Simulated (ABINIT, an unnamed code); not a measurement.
# Excitons of BN (P6_3mc): kernels and approximations, part 3 of 3

Wanted: excitons and ε₂ of BN (P6_3mc), with cost.

ABINIT 10.8.3.22 (patched build) and the unnamed code; PBEsol and many-body steps on it, plane waves. Known limits of the many-body steps: not at the basis limit; coarse k mesh; bindings not settled in the k mesh.

So far. Step 9 (Dielectric constant by perturbation theory): The field response gives a mean ε∞ of 4.64, which the model screening below takes as its input. Step 11 (Empty states on the mesh, 6×6×4 mesh, 24 bands): On this mesh the gap is 5.434 eV.

The database entry behind the starting cell has ideal inner coordinates that were not refined, so it need not match the best structure at ambient conditions.

## (12) Denser, shifted k mesh (6×6×4)

This step: Bethe-Salpeter equation on PBEsol with a scissors shift, plane waves, norm-conserving pseudopotentials.

Contents of run.abi:

```
acell 3*1.0 Angstrom
rprim 
  2.536000000002 -0.000000000000 0.000000000000
  -1.268000000000 2.196240423999 0.000000000000
  0.000000000000 0.000000000000 4.199000000000
ntypat 2
znucl 5 7
natom 4
typat 1 1 2 2
xred 
  0.666666666667 0.333333333333 0.000000000000
  0.333333333333 0.666666666667 0.500000000000
  0.666666666667 0.333333333333 0.375000000000
  0.333333333333 0.666666666667 0.875000000000
pp_dirpath "pseudos"
pseudos "B.upf, N.upf"
ecut 36
ngkpt 6 6 4
nshiftk 1
shiftk 0.11 0.21 0.31
kptopt 3
chksymbreak 0
istwfk *1
occopt 1
irdwfk 1
optdriver 99
bs_calctype 1
mbpt_sciss 1.738 eV
bs_loband 4
nband 12
bs_exchange_term 1
bs_coulomb_term 21
bs_coupling 0
bs_algorithm 2
bs_freq_mesh 0 16 0.1 eV
zcut 0.15 eV
ecuteps 3
ecutwfn 18
inclvkb 2
mdf_epsinf 4.64
irdden 1
bs_haydock_niter 300
bs_haydock_tol -0.02 0
indata_prefix "in"
outdata_prefix "out"
tmpdata_prefix "tmp"
```

Command:

```bash
> abinit run.abi > log
```

Numbers of over 12 decimals in the logs are rounded to 6 here.

What it wrote:

```text
.Version 10.8.3.22 of ABINIT. v10.8.2 released Aug 2026.

 Symmetries : space group P6_3 m c (#186); Bravais hP (primitive hexag.)
[... echo of the input left out ...]
== DATASET  1 ==================================================================
-   mpi_nproc: 1, omp_nthreads: -1 (-1 if OMP is not activated)

--- !DatasetInfo
iteration_state: {dtset: 1, }
dimensions: {natom: 4, nkpt: 144, mband: 12, nsppol: 1, nspinor: 1, nspden: 1, mpw: 589, }
cutoff_energies: {ecut:  18.0, pawecutdg:  -1.0, }
[...]
0.1000   3.9266   0.0006   3.5508   0.0004   3.9707   0.0007
   0.2000   3.9273   0.0013   3.5512   0.0008   3.9714   0.0013
[...]
0.8000   3.9403   0.0052   3.5597   0.0034   3.9848   0.0054
   0.9000   3.9440   0.0059   3.5621   0.0038   3.9887   0.0061

== END DATASET(S) ==============================================================
================================================================================

 -outvars: echo values of variables after computation  --------
           etotal      0.0000000000E+00
            nband          12
             nkpt         144
          spgroup         186
 [... the other variables as echoed above ...]

 Calculation completed.
```

This step gave:

| Property | Result |
| --- | --- |
| direct gap of the transition levels | 10.12 eV |
| transitions in the window | 2880 |
| Coulomb term of one mesh cell | 0.5881 eV |

## (13) Empty states on the mesh, 6×6×4 mesh, 24 bands

This step: DFT, PBEsol, plane waves, norm-conserving pseudopotentials.

run.abi: that of step 12 with these lines changed.

```diff
@@ -22,23 +22,10 @@
 chksymbreak 0
+iscf -2
+irdden 1
 istwfk *1
-occopt 1
-irdwfk 1
-optdriver 99
-bs_calctype 1
-mbpt_sciss 1.738 eV
-bs_loband 4
-nband 12
-bs_exchange_term 1
-bs_coulomb_term 21
-bs_coupling 0
-bs_algorithm 2
-bs_freq_mesh 0 16 0.1 eV
-zcut 0.15 eV
-ecuteps 3
-ecutwfn 18
-inclvkb 2
-mdf_epsinf 4.64
-irdden 1
-bs_haydock_niter 300
-bs_haydock_tol -0.02 0
+nband 24
+nbdbuf 4
+tolwfr 1e-09
+nstep 60
+prtvol 0
 indata_prefix "in"
```

Command:

```bash
> abinit run.abi > log
```

What it wrote:

```text
.Version 10.8.3.22 of ABINIT. v10.8.2 released Aug 2026.

 Symmetries : space group P6_3 m c (#186); Bravais hP (primitive hexag.)
[... echo of the input left out ...]
== DATASET  1 ==================================================================
-   mpi_nproc: 1, omp_nthreads: -1 (-1 if OMP is not activated)

--- !DatasetInfo
iteration_state: {dtset: 1, }
dimensions: {natom: 4, nkpt: 144, mband: 24, nsppol: 1, nspinor: 1, nspden: 1, mpw: 1651, }
cutoff_energies: {ecut:  36.0, pawecutdg:  -1.0, }
[...]
-0.43812   -0.28890   -0.08519    0.22692    0.23174    0.29400    0.30544    0.30974
   0.62048    0.62874    0.63801    0.67512    0.72204    0.75166    0.75701    0.90169
   1.06176    1.10882    1.16018    1.18360    1.26659    1.30372    1.31932    1.36099
 prteigrs : prtvol=0 or 1, do not print more k-points.

== END DATASET(S) ==============================================================
================================================================================

 -outvars: echo values of variables after computation  --------
            nband          24
             nkpt         144
          spgroup         186
 [... the other variables as echoed above ...]

 Calculation completed.
```

This step gave:

```yaml
gap: 5.434 eV
k_of_the_valence_top: 0.0183, 0.035, 0.0775
k_of_the_conduction_bottom: -0.315, -0.2983, 0.0775
least_direct_gap: 8.387 eV
k_points_computed: 144
lowest_point_of_the_top_converged_band_above_the_valence_top: 21.91 eV
```

On this mesh the gap is 5.434 eV.

## (14) Denser, shifted k mesh (6×6×4)

This step: Bethe-Salpeter equation on PBEsol with a scissors shift, plane waves, norm-conserving pseudopotentials.

run.abi: that of step 13 with these lines changed.

```diff
@@ -22,10 +22,23 @@
 chksymbreak 0
-iscf -2
+istwfk *1
+occopt 1
+irdwfk 1
+optdriver 99
+bs_calctype 1
+mbpt_sciss 1.738 eV
+bs_loband 4
+nband 12
+bs_exchange_term 1
+bs_coulomb_term 21
+bs_coupling 0
+bs_algorithm 2
+bs_freq_mesh 0 16 0.1 eV
+zcut 0.15 eV
+ecuteps 3
+ecutwfn 18
+inclvkb 2
+mdf_epsinf 4.64
 irdden 1
-istwfk *1
-nband 24
-nbdbuf 4
-tolwfr 1e-09
-nstep 60
-prtvol 0
+bs_haydock_niter 300
+bs_haydock_tol -0.02 0
 indata_prefix "in"
```

Command:

```bash
> abinit run.abi > log
```

What it wrote:

```text
.Version 10.8.3.22 of ABINIT. v10.8.2 released Aug 2026.

 Symmetries : space group P6_3 m c (#186); Bravais hP (primitive hexag.)
[... echo of the input left out ...]
== DATASET  1 ==================================================================
-   mpi_nproc: 1, omp_nthreads: -1 (-1 if OMP is not activated)

--- !DatasetInfo
iteration_state: {dtset: 1, }
dimensions: {natom: 4, nkpt: 144, mband: 12, nsppol: 1, nspinor: 1, nspden: 1, mpw: 589, }
cutoff_energies: {ecut:  18.0, pawecutdg:  -1.0, }
[...]
0.1000   3.9266   0.0006   3.5508   0.0004   3.9707   0.0007
   0.2000   3.9273   0.0013   3.5512   0.0008   3.9714   0.0013
[...]
0.8000   3.9403   0.0052   3.5597   0.0034   3.9848   0.0054
   0.9000   3.9440   0.0059   3.5621   0.0038   3.9887   0.0061

== END DATASET(S) ==============================================================
================================================================================

 -outvars: echo values of variables after computation  --------
           etotal      0.0000000000E+00
            nband          12
             nkpt         144
          spgroup         186
 [... the other variables as echoed above ...]

 Calculation completed.
```

Numbers from this step:

```yaml
direct_gap_of_the_transition_levels: 10.12 eV
transitions_in_the_window: 2880
coulomb_term_of_one_mesh_cell: 0.5881 eV
```

The ε₂ has structure finer than the step of the table below, so its rows give means over 1 eV, whole bins alone (the curve runs from 0 to 15.9 eV). Peaks (eV: height): BSE 11.2: 20.2; no electron-hole interaction 12.5: 15.5; Kohn-Sham, no shift 10.8: 15.6.

Mean over the three Cartesian directions of q; broadening 0.15 eV; transition window only. Limits: finite bands, cutoff and mesh; coarse k mesh; exciton not shown settled in the k mesh. ε₂ against photon energy; means over each step:

```
photon energy (eV)      BSE  no electron-hole interaction  Kohn-Sham, no shift
                 1  0.00683                       0.00430              0.00663
                 2   0.0143                       0.00891               0.0139
                 3   0.0234                        0.0142               0.0228
                 4   0.0354                        0.0208               0.0345
                 5   0.0528                        0.0294               0.0517
                 6   0.0808                        0.0416               0.0801
                 7    0.133                        0.0604                0.137
                 8    0.257                        0.0933                0.334
                 9    0.890                         0.164                 1.91
                10     7.50                         0.557                 7.64
                11     18.6                          2.78                 13.3
                12     10.1                          10.2                 8.73
                13     5.01                          12.2                 6.92
                14     4.42                          7.79                 6.91
                15     3.45                          7.28                 3.81
```

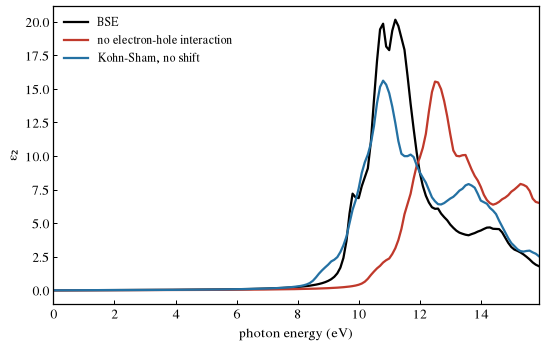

ε₂ against photon energy.

## (15) Window without empty bands

run.abi: that of step 14 with these lines changed.

```diff
@@ -17,6 +17,6 @@
 ecut 36
-ngkpt 6 6 4
+ngkpt 3 3 2
 nshiftk 1
-shiftk 0.11 0.21 0.31
-kptopt 3
+shiftk 0 0 0
+kptopt 1
 chksymbreak 0
@@ -28,17 +28,14 @@
 mbpt_sciss 1.738 eV
-bs_loband 4
-nband 12
+bs_loband 5
+nband 8
 bs_exchange_term 1
-bs_coulomb_term 21
+bs_coulomb_term 11
 bs_coupling 0
-bs_algorithm 2
-bs_freq_mesh 0 16 0.1 eV
+bs_algorithm 1
+bs_freq_mesh 0 13 0.1 eV
 zcut 0.15 eV
-ecuteps 3
+ecuteps 3.6
 ecutwfn 18
 inclvkb 2
-mdf_epsinf 4.64
-irdden 1
-bs_haydock_niter 300
-bs_haydock_tol -0.02 0
+irdscr 1
 indata_prefix "in"
```

Command:

```bash
> abinit run.abi > log
```

What it wrote:

```text
.Version 10.8.3.22 of ABINIT. v10.8.2 released Aug 2026.

 Symmetries : space group P6_3 m c (#186); Bravais hP (primitive hexag.)
================================================================================
 Values of the parameters that define the memory need of the present run
     intxc =       0    ionmov =       0      iscf =       7    lmnmax =       4
     lnmax =       4     mgfft =      32  mpssoang =       2    mqgrid =    3001
     natom =       4  nloc_mem =       1    nspden =       1   nspinor =       1
    nsppol =       1      nsym =      12    n1xccc =    2501    ntypat =       2
    occopt =       1   xclevel =       2
-    mband =           8        mffmem =           1         mkmem =           6
       mpw =         592          nfft =       12800          nkpt =           6
================================================================================
  Rough estimation (10% accuracy) of disk space for files :
================================================================================

--------------------------------------------------------------------------------
------------- Echo of variables that govern the present computation ------------
--------------------------------------------------------------------------------
 -outvars: echo values of preprocessed input variables --------
            acell      1.8897261259E+00  1.8897261259E+00  1.8897261259E+00 Bohr

     bs_algorithm           1
     bs_freq_mesh      0.00000000E+00  4.77741188E-01  3.67493222E-03 Hartree
        bs_loband           5
      chksymbreak           0
             ecut      1.80000000E+01 Hartree
          ecuteps      3.60000000E+00 Hartree
          ecutwfn      1.80000000E+01 Hartree
-          fftalg         112
           irdscr           1
[...]
--- Pseudopotential description ------------------------------------------------
- B Generated using ONCVPSP code by D. R. Hamann
-  5.00000   3.00000  180301                  znucl, zion, pspdat
12 -116133 1 -1 1534                          pspcod,pspxc,lmax,lloc,mmax
     nproj     2     2
  pspatm : epsatm=    3.20154509
         --- l  ekb(1:nproj) -->
[...]
pspatm: atomic psp has been read  and splines computed

- N Generated using ONCVPSP code by D. R. Hamann
-  7.00000   5.00000  180301                  znucl, zion, pspdat
12 -116133 1 -1 1058                          pspcod,pspxc,lmax,lloc,mmax
     nproj     2     2
  pspatm : epsatm=    5.26508482
         --- l  ekb(1:nproj) -->
             0    7.464189    0.625868
             1   -4.309714   -1.012941
 pspatm: atomic psp has been read  and splines computed

   2.70932157E+02                                ecore*ucvol(ha*bohr**3)
--------------------------------------------------------------------------------

 ==== K-mesh for the wavefunctions ====
 Number of points in the irreducible wedge :     6
 Reduced coordinates and weights :

     1)     0.00000000E+00  0.00000000E+00  0.00000000E+00       0.05556
     2)     3.33333333E-01  0.00000000E+00  0.00000000E+00       0.33333
     3)     3.33333333E-01  3.33333333E-01  0.00000000E+00       0.11111
[...]
Together with 12 symmetry operations and time-reversal symmetry
 yields    18 points in the full Brillouin Zone.

 ==== Q-mesh for the screening function ====
 Number of points in the irreducible wedge :     6
 Reduced coordinates and weights :

[...]
5)     3.33333333E-01  0.00000000E+00  5.00000000E-01       0.33333
     6)     3.33333333E-01  3.33333333E-01  5.00000000E-01       0.11111

 Together with 12 symmetry operations and time-reversal symmetry
 yields    18 points in the full Brillouin Zone.

--- !ERROR
message: |
    BSp%nbnds cannot be smaller than homo
    while BSp%nbnds = 8 and Dtset%nelect =    16.00

--- from the log ---
BSp%nbnds cannot be smaller than homo
    while BSp%nbnds = 8 and Dtset%nelect =    16.00
```

The run stopped with an error.

The program's words: BSp%nbnds cannot be smaller than homo while BSp%nbnds = 8 and Dtset%nelect =    16.00

The fault put into this input: window without empty bands.

## (16) The runs together

```
                                   run   mesh  transitions  broadening (eV)  direct gap (eV)  lowest state (eV)  binding (eV)  mesh cell's term (eV)  tallest peak (eV)  height
                              excitons  3×3×2          540             0.15           10.184              8.948         1.236                  1.051              10.40    70.3
            triplet (no exchange term)  3×3×2          180             0.15           10.184              9.038         1.145                  1.051                  -       -
                   beyond Tamm-Dancoff  3×3×2          180             0.15           10.184              9.040         1.144                  1.051              10.70    50.8
RPA with local fields (no direct term)  3×3×2          540             0.15           10.184                  -             -                      -              12.40    34.6
                       model screening  3×3×2          540             0.15           10.184                  -             -                  1.176              10.50    69.7
        denser, shifted k mesh (6×6×4)  6×6×4         2880             0.15           10.125                  -             -                  0.588              11.20    20.2
        denser, shifted k mesh (6×6×4)  6×6×4         2880             0.15           10.125                  -             -                  0.588              11.20    20.2
```

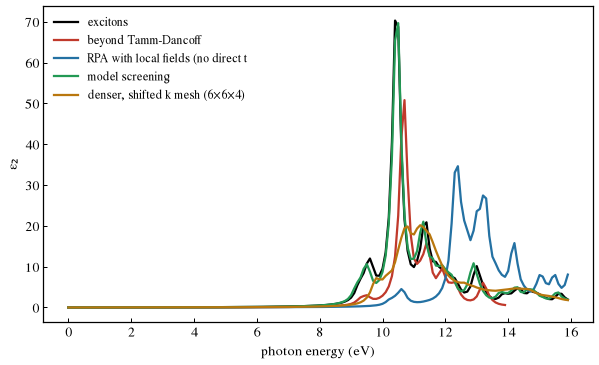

The spectra of the runs.

## (17) Outcome

- excitons: lowest state 8.948 eV (not settled in the k mesh)
- triplet (no exchange term): lowest state 9.038 eV (not settled in the k mesh)
- beyond Tamm-Dancoff: lowest state 9.040 eV (not settled in the k mesh)
- RPA with local fields (no direct term): tallest peak 12.4 eV
- model screening: tallest peak 10.5 eV
- denser, shifted k mesh (6×6×4): tallest peak 11.2 eV
- denser, shifted k mesh (6×6×4): tallest peak 11.2 eV

What this shows: On the 3×3×2 mesh the lowest exciton lies at 8.948 eV, 1.236 eV below the direct gap; one cell of the mesh carries a screened Coulomb term of 1.05 eV by a cubic estimate, rough for this lattice, so this binding is not shown settled. That state is dark or weak; the first strong one lies at 9.258 eV. Bindings below are those of the lowest state. The rigid shift leaves the direct gap −0.61 eV from the G0W0 value, so all exciton energies with it are off by about as much; bindings are little touched. Triplet (no exchange term), against «excitons (3×3×2)»: the lowest state moves by +0.091 eV (keys changed: nband, bs_exchange_term and bs_freq_mesh). Triplets are dark. Beyond Tamm-Dancoff, against «excitons (3×3×2)»: the lowest state moves by +0.092 eV (keys changed: nband, bs_coupling and bs_freq_mesh). RPA with local fields (no direct term), against «excitons (3×3×2)»: the tallest peak goes from 10.40 eV to 12.40 eV (keys changed: bs_coulomb_term, bs_algorithm, bs_haydock_niter and bs_haydock_tol). Model screening, against «excitons (3×3×2)»: the tallest peak goes from 10.40 eV to 10.50 eV (keys changed: bs_coulomb_term, bs_algorithm, irdscr, mdf_epsinf, irdden, bs_haydock_niter and bs_haydock_tol). Denser, shifted k mesh (6×6×4), against «model screening (3×3×2)»: the tallest peak goes from 10.50 eV to 11.20 eV (keys changed: ngkpt, shiftk, kptopt, nband, ecuteps and the band window). Denser, shifted k mesh (6×6×4), against «denser, shifted k mesh (6×6×4)»: the tallest peak stays. For «beyond Tamm-Dancoff» the program prints the energy to 0.01 eV alone, so further digits and smaller shifts mean nothing. A rigid shift treats all transitions alike. In the G0W0 table the openings from the upper filled bands to the empty bands at the same k run from +2.34 to +3.38 eV (median +2.39), where the shift is +1.74 eV, so peaks stand off by such differences. Lines within a few meV of each other can be one level split by numerical noise, or distinct levels. Screening is static and electronic alone, and only transitions inside the band window count. The 3×3×2 mesh is coarse for this cell, which bears on the long-range parts of exchange and screening.

[Paths, hosts, dates, memory and timing lines, banners, echoed tables and standing remarks are left out of the program output.]

[Logs are printed without paths, hosts, clocks, repeated set-up lines and the standing remarks that a program may print on its own settings, such as how far it seeks lower states.]

[Runs of the session that timed out or met a known fault of the program may be left out.]

[Hosts, paths, dates, database ids (printed as entryN), source tags and the programs' standing remarks are cut or masked in the printed files.]

[G0W0 gaps are taken among the corrected bands and points alone; a level outside them can change the order at an edge.]

[Where the unnamed code stands beside ABINIT at settings called matched, ABINIT's density can come from a denser mesh and the files from another edition; pairs whose starting gaps differed by over 0.03 eV were left out, so agreement reads better than it is.]
